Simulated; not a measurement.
## BN under uniaxial strain along [110]

How do the gap, the valleys and the masses of BN change under stress along [110]? The cell was relaxed beforehand at this level; its volume lies 1.4 % under that of the starting entry.

Program: an electronic-structure code. Level of theory: DFT r2SCAN, scalar-relativistic, plane waves, PAW; PAW set soft_1. Results are calculated unless marked as measured.

## (1) The starting structure

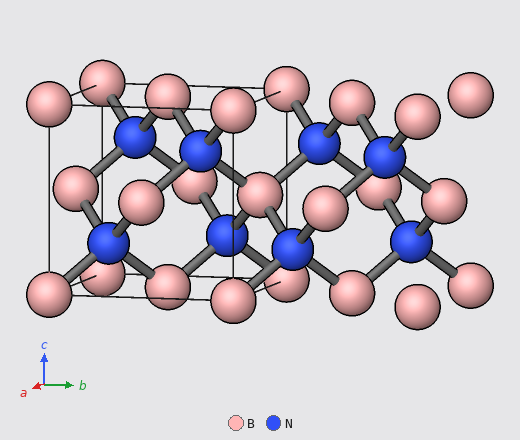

Start, viewed slightly off an axis; boron pink, nitrogen blue. 1×2×1 cells are drawn. This picture shows the conventional cell, with its axes. Bonds to atoms that aren't drawn are left out. Some periodic images of atoms are drawn too.

Structure file:

```cif
data_structure
_symmetry_space_group_name_H-M 'F-43m'
_symmetry_Int_Tables_number 216
_cell_length_a 3.6087
_cell_length_b 3.6087
_cell_length_c 3.6087
_cell_angle_alpha 90.000
_cell_angle_beta 90.000
_cell_angle_gamma 90.000
_cell_volume 47.00
loop_
_atom_site_label
_atom_site_type_symbol
_atom_site_symmetry_multiplicity
_atom_site_Wyckoff_symbol
_atom_site_fract_x
_atom_site_fract_y
_atom_site_fract_z
_atom_site_occupancy
B1 B 4 a 0.00000 0.00000 0.00000 1
N1 N 4 d 0.25000 0.25000 0.75000 1
```

## (2) Tighter thresholds

The runs that follow take small differences, which need a base closer to rest than an ordinary relaxation gives.

input.yaml

```yaml
crystal:
  lattice:
    - [0.0, 1.8043631375, 1.8043631375]
    - [1.8043631375, 0.0, 1.8043631375]
    - [1.8043631375, 1.8043631375, 0.0]
  atoms:
    - { symbol: B, position: [0.0, 0.0, 0.0] }
    - { symbol: "N", position: [0.25, 0.25, 0.25] }
kpoints:
  mp_grid: { grid: [8, 8, 8] }
hamiltonian:
  xc: r2scan
  pseudopotentials: { kind: paw, paw: { folder: soft_1 } }
scf:
  occupations: { method: fixed }
output:
  forces: true
  stress: true
  eigenvalues: true
relax:
  adjacent_minimum: "off"
  f_tol: 0.001
  max_steps: 60
  cell: { stress_tol: 0.01 }
```

Run with:

```bash
$ dft run input.yaml --threads 4 --pin off --max-ram 9216MiB --backend cpu --events-out ev --progress --plain --runs-dir out
```

Numbers of over 12 decimals in the logs are rounded to 6 here.

The log of the run:

```text
Engine: dft, aarch64-unknown-linux-gnu
Pseudopotentials: kind: paw
Pseudopotential: B, paw, valence charge 3, recommended cutoff 500 eV (meta_gga), soft_1/B.paw
Pseudopotential: N, paw, valence charge 5, recommended cutoff 500 eV (meta_gga), soft_1/N.paw
Functional definition: r2SCAN
  parameter k0 = 0.174
  parameter k1 = 0.065
  parameter a1 = 4.9479
  exchange = r2scan_x(k0 = k0, k1 = k1, a1 = a1)
[...]
--- Relaxed structure (3 steps of the walk, 3 accepted, 1 SCFs on fresh bases) ---
  F+E_penalty+E_count = -544.00923922 eV   max|allowed force component| = 1.252e-16 eV/Å   (the final SCF, on the basis selected at the relaxed cell)
  cell:  # Å, volume = 11.7504 Å³
    - [0, 1.804433, 1.804433]
    - [1.804433, 0, 1.804433]
    - [1.804433, 1.804433, 0]
  atoms:
    - { symbol: B, position: [0, 0, 0] }
    - { symbol: N, position: [0.25, 0.25, 0.25] }
[key lines of the parts left out:]
SCF converged after 4 iterations
Free energy (F): -544.009239 eV
Fermi energy:    11.080307 eV
P = ⅓ Tr σ = 0.0004 GPa (0.004 kbar)
```

Elapsed: 1.5 s, on 4 threads of Arm Neoverse V1, shared host; peak memory 0.29 GiB; 4.6 s of CPU time.

Little changed from the start: no atom moved by 0.005 Å and no cell edge by 0.1 %.

A gap read on the k-mesh alone can miss the band edges.

Numbers from this step:

- free energy: -544.0092 eV
- pressure: 3.57e-4 GPa
- energy per atom: -272.0046 eV
- volume per atom: 5.875 Å³/atom
- VBM k: 0, 0, 0
- CBM k: 0, -0.5, -0.5
- gap on the ground-state mesh: 4.994 eV
- direct gap on the ground-state mesh: 9.581 eV

## (3) Cell, strain +0 %

A single point: the atoms stay put, and the electrons are solved self-consistently.

The unstrained member of the series.

input.yaml, the sections that differ from step 2:

```yaml
crystal:
  lattice:
    - [0.0, 1.8044334624, 1.8044334624]
    - [1.8044334624, 0.0, 1.8044334624]
    - [1.8044334624, 1.8044334624, 0.0]
  atoms:
    - { symbol: B, position: [0.0, 0.0, 0.0] }
    - { symbol: "N", position: [0.25, 0.25, 0.25] }
scf:
  occupations: { method: gaussian, width: 0.02 }
# kpoints, hamiltonian, output: as in step 2
# relax: removed
```

The log of the run:

```text
[...]
Crystal: 2 atoms, lattice volume = 11.750 Å³
Basis set: ecut = 500 eV, 307 PW (Γ), exchange–correlation on 80×80×80 points (64 copies of the dense FFT grid, shifted against one another)
Bands: 8, of which v1, the nominal top of the filled ones, is band 4 counted from 1 (3 counted from 0)
Symmetry: 24 space group operations
[...]
k-points: 29 of 512 (time reversal used)
[...]
Free energy (F): -544.009239 eV
[...]
Internal energy: -544.009239 eV  (E = F + TS)
E sigma→0 (E₀):  -544.009239 eV
Fermi energy:    13.577454 eV
[...]
--- Stress (GPa, compression-positive) ---
        0.000685      -0.000000      -0.000000
        0.000000       0.000685       0.000000
       -0.000000       0.000000       0.000685
  P = ⅓ Tr σ = 0.0007 GPa (0.007 kbar)
--- Band table (eV; the first three rows and the last of 29) ---
[...]
[key lines of the parts left out:]
SCF converged after 7 iterations
```

The job ended after 0.52 s (4 threads; peak memory 0.28 GiB).

The pressure is 0.00 GPa.

The run ends at a pressure of 0.00 GPa.

## (4) Band edges, strain +0 %

The curvature is taken from levels at small steps around each extremum, in 13 directions and at two step lengths.

input.yaml, the sections that differ from step 3:

```yaml
scf:
  occupations: { method: gaussian, width: 0.01 }
  n_extra_bands: 8
output:
  eigenvalues: true
  eigenstates:
    kpoints:
      - [0.0, -0.5, -0.5]
      - [0.0, -0.497702524, -0.497702524]
      - [0.002297476, -0.5, -0.497702524]
      - [0.002297476, -0.497702524, -0.5]
      - [0.001624561, -0.498375439, -0.496750878]
      - [-0.001624561, -0.498375439, -0.5]
      - [0.001624561, -0.496750878, -0.498375439]
      - [-0.001624561, -0.5, -0.498375439]
      [... 98 more points cut here ...]
checkpoint:
  read: start.run
  write: ck
  compress: false
  write_wavefunctions: false
  write_every: 100000
# crystal, kpoints, hamiltonian: as in step 3
```

The log of the run:

```text
[...]
Crystal: 2 atoms, lattice volume = 11.750 Å³
Basis set: ecut = 500 eV, 307 PW (Γ), exchange–correlation on 80×80×80 points (64 copies of the dense FFT grid, shifted against one another)
Bands: 12, of which v1, the nominal top of the filled ones, is band 4 counted from 1 (3 counted from 0)
Symmetry: 24 space group operations
[...]
k-points: 29 of 512 (time reversal used)
[...]
Fermi energy:    13.577430 eV
[...]
--- Band table (eV; the first three rows and the last of 29) ---
  k-point 0: bands = [-10.2707, 11.0803, 11.0803, 11.0803, 20.6611, 20.6611, 20.6611, 22.1797, ... 4 higher]
  k-point 1: bands = [-9.8771, 9.1149, 10.6866, 10.6866, 21.0344, 21.2623, 21.2623, 23.4499, ... 4 higher]
  k-point 2: bands = [-8.7373, 5.3425, 9.9078, 9.9078, 21.4608, 22.2573, 22.2573, 25.6846, ... 4 higher]
  k-point 28: bands = [-4.2345, 3.0877, 3.8399, 4.3708, 21.4494, 25.3939, 26.5870, 26.7248, ... 4 higher]
[key lines of the parts left out:]
SCF converged after 2 iterations
Free energy (F): -544.009239 eV
```

Wall time 0.85 s (4 threads); peak memory 0.26 GiB; 2.8 s of CPU time.

Principal masses from central differences at 0.008 and 0.03 1/Å; none where several bands meet, where no mass tensor could be fitted or where the gap at the point is too small for a parabola. Band extrema:

```csv
band,point,k1,k2,k3,valleys in the zone,degeneracy,E - E_VBM (eV),direct gap there (eV),m1 (m_e),m2 (m_e),m3 (m_e),DOS mass of one valley (m_e),conductivity mass (m_e),non-parabolicity (1/eV)
conduction,X,0,-0.5,-0.5,3,1,4.994,10.11,0.291,0.291,0.871,0.42,0.375,-
valence,Γ,0,0,0,1,3,0,9.581,-,-,-,-,-,-
```

The gap is 4.994 eV.

## (5) Cell, strain -0.5 %

The strain along the axis is imposed. The two axes across it are adjusted in a few runs until their stresses vanish, with the ions relaxed where symmetry leaves them free; the last run is shown.

input.yaml, the sections that differ from step 4:

```yaml
crystal:
  lattice:
    - [-0.0044840528, 1.7998953479, 1.8063570286]
    - [1.7998953479, -0.0044840528, 1.8063570286]
    - [1.7954112951, 1.7954112951, 0.0]
  atoms:
    - { symbol: B, position: [0.0, 0.0, 0.0] }
    - { symbol: "N", position: [0.25, 0.25, 0.25] }
scf:
  occupations: { method: gaussian, width: 0.02 }
output:
  forces: true
  stress: true
  eigenvalues: true
relax:
  adjacent_minimum: "off"
  f_tol: 0.001
  max_steps: 60
# kpoints, hamiltonian: as in step 4
# checkpoint: removed
```

The log of the run:

```text
[...]
P = ⅓ Tr σ = 1.5737 GPa (15.737 kbar)
--- Band table (eV; the first three rows and the last of 95) ---
[...]
--- Relaxed structure (3 steps of the walk, 3 accepted, 0 SCFs on fresh bases) ---
  F+E_penalty+E_count = -544.00838740 eV   max|allowed force component| = 4.739e-6 eV/Å
  atoms:
    - { symbol: B, position: [-2.4746021127056742e-5, -2.4746021127056742e-5, 2.4746021127056742e-5] }
    - { symbol: N, position: [0.250025, 0.250025, 0.249975] }
[key lines of the parts left out:]
SCF converged after 2 iterations
Free energy (F): -544.008387 eV
Fermi energy:    13.645846 eV
```

The job ended after 2.7 s (4 threads; peak memory 0.31 GiB; 9.7 s of CPU time).

Hardly anything moved in the relaxation; the energy changed by under 0.2 meV an atom.

With a free strain of -0.00 % and +0.11 %, built into this cell, the stress on the free axes is gone.

## (6) Band edges, strain -0.5 %

input.yaml

```yaml
crystal:
  lattice:
    - [-0.0044840528, 1.7998953479, 1.8063570286]
    - [1.7998953479, -0.0044840528, 1.8063570286]
    - [1.7954112951, 1.7954112951, 0.0]
  atoms:
    - { symbol: B, position: [-2.4746e-05, -2.4746e-05, 2.4746e-05] }
    - { symbol: "N", position: [0.250024746, 0.250024746, 0.249975254] }
kpoints:
  mp_grid: { grid: [8, 8, 8] }
hamiltonian:
  xc: r2scan
  pseudopotentials: { kind: paw, paw: { folder: soft_1 } }
scf:
  occupations: { method: gaussian, width: 0.01 }
  n_extra_bands: 8
output:
  eigenvalues: true
  eigenstates:
    kpoints:
      - [0.0, 0.5, 0.5]
      - [-5.709e-06, 0.502291698, 0.502285989]
      - [0.002291698, 0.499994291, 0.502285989]
      - [0.002299925, 0.502299925, 0.5]
      - [0.001616438, 0.501616438, 0.503232876]
      - [-0.001624512, 0.501624512, 0.5]
      - [0.001622256, 0.503246768, 0.501616438]
      - [-0.00163033, 0.499994182, 0.501616438]
      [... 151 more points cut here ...]
checkpoint:
  read: start.run
  write: ck
  compress: false
  write_wavefunctions: false
  write_every: 100000
```

The log of the run:

```text
[...]
Crystal: 2 atoms, lattice volume = 11.704 Å³
Basis set: ecut = 500 eV, 299 PW (Γ), exchange–correlation on 80×80×80 points (64 copies of the dense FFT grid, shifted against one another)
Bands: 12, of which v1, the nominal top of the filled ones, is band 4 counted from 1 (3 counted from 0)
Symmetry: 4 space group operations
[...]
k-points: 95 of 512 (time reversal used)
[...]
Fermi energy:    13.645868 eV
[...]
--- Band table (eV; the first three rows and the last of 95) ---
  k-point 0: bands = [-10.2528, 11.1200, 11.1445, 11.1692, 20.6690, 20.7554, 20.8047, 22.3201, ... 4 higher]
  k-point 1: bands = [-9.8563, 9.1921, 10.7324, 10.7498, 21.1046, 21.2810, 21.3892, 23.6194, ... 4 higher]
  k-point 2: bands = [-8.7079, 5.4119, 9.9340, 9.9715, 21.5256, 22.2984, 22.3714, 25.8401, ... 4 higher]
  k-point 94: bands = [-4.5144, 1.7307, 5.9912, 6.0883, 16.1853, 21.0829, 30.5780, 30.5840, ... 4 higher]
[key lines of the parts left out:]
SCF converged after 2 iterations
Free energy (F): -544.008387 eV
```

Run time: 1.5 s. Hardware: 4 threads; peak memory 0.28 GiB; 5.2 s of CPU time.

Principal masses from central differences at 0.008 and 0.03 1/Å; none where several bands meet, where no mass tensor could be fitted or where the gap at the point is too small for a parabola; none for the valence maximum, since another band lies close below it and the curvature changes within a few kT or between the two step lengths. Band extrema:

```csv
band,point,k1,k2,k3,valleys in the zone,degeneracy,E - E_VBM (eV),direct gap there (eV),m1 (m_e),m2 (m_e),m3 (m_e),DOS mass of one valley (m_e),conductivity mass (m_e),non-parabolicity (1/eV)
conduction,X,0,0.5,0.5,2,1,4.953,10.13,0.291,0.292,0.867,0.419,0.374,-
conduction,X,0.5,0.5,0,1,1,5.016,10.1,0.284,0.298,0.875,0.42,0.374,-
valence,Γ,0,0,0,1,1,0,9.5,-,-,-,-,-,-
```

The gap is 4.953 eV, -41 meV against the first member of the series.

## (7) Cell, strain +0.5 %

input.yaml, the sections that differ from step 6:

```yaml
crystal:
  lattice:
    - [0.0044840528, 1.8089715769, 1.8025098961]
    - [1.8089715769, 0.0044840528, 1.8025098961]
    - [1.8134556297, 1.8134556297, 0.0]
  atoms:
    - { symbol: B, position: [0.0, 0.0, 0.0] }
    - { symbol: "N", position: [0.25, 0.25, 0.25] }
scf:
  occupations: { method: gaussian, width: 0.02 }
output:
  forces: true
  stress: true
  eigenvalues: true
relax:
  adjacent_minimum: "off"
  f_tol: 0.001
  max_steps: 60
# kpoints, hamiltonian: as in step 6
# checkpoint: removed
```

The log of the run:

```text
[...]
Crystal: 2 atoms, lattice volume = 11.797 Å³
Basis set: ecut = 500 eV, 307 PW (Γ), exchange–correlation on 80×80×80 points (64 copies of the dense FFT grid, shifted against one another)
Bands: 8, of which v1, the nominal top of the filled ones, is band 4 counted from 1 (3 counted from 0)
Symmetry: 4 space group operations
[...]
-2.281282      -2.288767       0.000000
        0.000000       0.000000      -0.000681
  P = ⅓ Tr σ = -1.5261 GPa (-15.261 kbar)
--- Band table (eV; the first three rows and the last of 95) ---
[...]
--- Relaxed structure (3 steps of the walk, 3 accepted, 0 SCFs on fresh bases) ---
  F+E_penalty+E_count = -544.00840962 eV   max|allowed force component| = 1.676e-5 eV/Å
  atoms:
[...]
- { symbol: N, position: [0.249985, 0.249985, 0.250015] }
[key lines of the parts left out:]
SCF converged after 2 iterations
Free energy (F): -544.008410 eV
Fermi energy:    13.501130 eV
```

The job ended after 3.1 s (4 threads; peak memory 0.31 GiB; 11 s of CPU time).

Hardly anything moved in the relaxation; the energy changed by under 0.2 meV an atom.

With a free strain of +0.00 % and -0.11 %, built into this cell, the stress on the free axes is gone.

## (8) Band edges, strain +0.5 %

input.yaml

```yaml
crystal:
  lattice:
    - [0.0044840528, 1.8089715769, 1.8025098961]
    - [1.8089715769, 0.0044840528, 1.8025098961]
    - [1.8134556297, 1.8134556297, 0.0]
  atoms:
    - { symbol: B, position: [1.54734e-05, 1.54734e-05, -1.54734e-05] }
    - { symbol: "N", position: [0.2499845266, 0.2499845266, 0.2500154734] }
kpoints:
  mp_grid: { grid: [8, 8, 8] }
hamiltonian:
  xc: r2scan
  pseudopotentials: { kind: paw, paw: { folder: soft_1 } }
scf:
  occupations: { method: gaussian, width: 0.01 }
  n_extra_bands: 8
output:
  eigenvalues: true
  eigenstates:
    kpoints:
      - [0.0, 0.5, 0.5]
      - [5.709e-06, 0.502303254, 0.502308963]
      - [0.002303254, 0.500005709, 0.502308963]
      - [0.002295027, 0.502295027, 0.5]
      - [0.001632684, 0.501632684, 0.503265367]
      - [-0.00162461, 0.50162461, 0.5]
      - [0.001626866, 0.503251476, 0.501632684]
      - [-0.001618792, 0.500005818, 0.501632684]
      [... 151 more points cut here ...]
checkpoint:
  read: start.run
  write: ck
  compress: false
  write_wavefunctions: false
  write_every: 100000
```

The log of the run:

```text
[...]
Crystal: 2 atoms, lattice volume = 11.797 Å³
Basis set: ecut = 500 eV, 307 PW (Γ), exchange–correlation on 80×80×80 points (64 copies of the dense FFT grid, shifted against one another)
Bands: 12, of which v1, the nominal top of the filled ones, is band 4 counted from 1 (3 counted from 0)
Symmetry: 4 space group operations
[...]
k-points: 95 of 512 (time reversal used)
[...]
Fermi energy:    13.501130 eV
[...]
--- Band table (eV; the first three rows and the last of 95) ---
  k-point 0: bands = [-10.2885, 10.9944, 11.0155, 11.0403, 20.5196, 20.5533, 20.6538, 22.0558, ... 4 higher]
  k-point 1: bands = [-9.8976, 9.0390, 10.6229, 10.6416, 20.9438, 21.1525, 21.2444, 23.2878, ... 4 higher]
  k-point 2: bands = [-8.7664, 5.2745, 9.8439, 9.8821, 21.3931, 22.1442, 22.2173, 25.5324, ... 4 higher]
  k-point 94: bands = [-4.5438, 1.7268, 5.8378, 5.9320, 15.9619, 20.7907, 30.3338, 30.3406, ... 4 higher]
[key lines of the parts left out:]
SCF converged after 2 iterations
Free energy (F): -544.008410 eV
```

Wall time 1.7 s (4 threads); peak memory 0.28 GiB.

Principal masses from central differences at 0.008 and 0.03 1/Å; none where several bands meet, where no mass tensor could be fitted or where the gap at the point is too small for a parabola; none for the valence maximum, since another band lies close below it and the curvature changes within a few kT or between the two step lengths. Band extrema:

```csv
band,point,k1,k2,k3,valleys in the zone,degeneracy,E - E_VBM (eV),direct gap there (eV),m1 (m_e),m2 (m_e),m3 (m_e),DOS mass of one valley (m_e),conductivity mass (m_e),non-parabolicity (1/eV)
conduction,X,0,0.5,0.5,2,1,4.987,10.09,0.291,0.292,0.876,0.421,0.375,-
conduction,X,0.5,0.5,0,1,1,4.922,10.03,0.285,0.3,0.867,0.42,0.375,-
valence,Γ,0,0,0,1,1,0,9.479,-,-,-,-,-,-
```

The gap is 4.922 eV, -73 meV against the first member of the series.

## (9) Cell, strain -1 %

input.yaml, the sections that differ from step 8:

```yaml
crystal:
  lattice:
    - [-0.0089681057, 1.7953572334, 1.8082805949]
    - [1.7953572334, -0.0089681057, 1.8082805949]
    - [1.7863891278, 1.7863891278, 0.0]
  atoms:
    - { symbol: B, position: [0.0, 0.0, 0.0] }
    - { symbol: "N", position: [0.25, 0.25, 0.25] }
scf:
  occupations: { method: gaussian, width: 0.02 }
output:
  forces: true
  stress: true
  eigenvalues: true
relax:
  adjacent_minimum: "off"
  f_tol: 0.001
  max_steps: 60
# kpoints, hamiltonian: as in step 8
# checkpoint: removed
```

The log of the run:

```text
[...]
Crystal: 2 atoms, lattice volume = 11.657 Å³
Basis set: ecut = 500 eV, 299 PW (Γ), exchange–correlation on 80×80×80 points (64 copies of the dense FFT grid, shifted against one another)
Bands: 8, of which v1, the nominal top of the filled ones, is band 4 counted from 1 (3 counted from 0)
Symmetry: 4 space group operations
[...]
4.805597       4.797823       0.000000
        0.000000       0.000000       0.004341
  P = ⅓ Tr σ = 3.2000 GPa (32.000 kbar)
--- Band table (eV; the first three rows and the last of 95) ---
[...]
--- Relaxed structure (4 steps of the walk, 4 accepted, 0 SCFs on fresh bases) ---
  F+E_penalty+E_count = -544.00576153 eV   max|allowed force component| = 2.445e-5 eV/Å
  atoms:
[...]
- { symbol: N, position: [0.250059, 0.250059, 0.249941] }
[key lines of the parts left out:]
SCF converged after 2 iterations
Free energy (F): -544.005762 eV
Fermi energy:    13.716091 eV
```

The job ended after 3.2 s (4 threads; peak memory 0.31 GiB; 12 s of CPU time).

No atom moved by 0.005 Å in the relaxation.

With a free strain of -0.01 % and +0.21 %, built into this cell, the stress on the free axes is gone.

[end of part 1 of 3]

[Launcher and loader lines and one remark on files are left out of these logs.]

[Logs are printed without paths, hosts, clocks, repeated set-up lines and the standing remarks that a program may print on its own settings, such as how far it seeks lower states.]

[Hosts, paths, dates, database ids (printed as entryN), source tags and the programs' standing remarks are cut or masked in the printed files.]
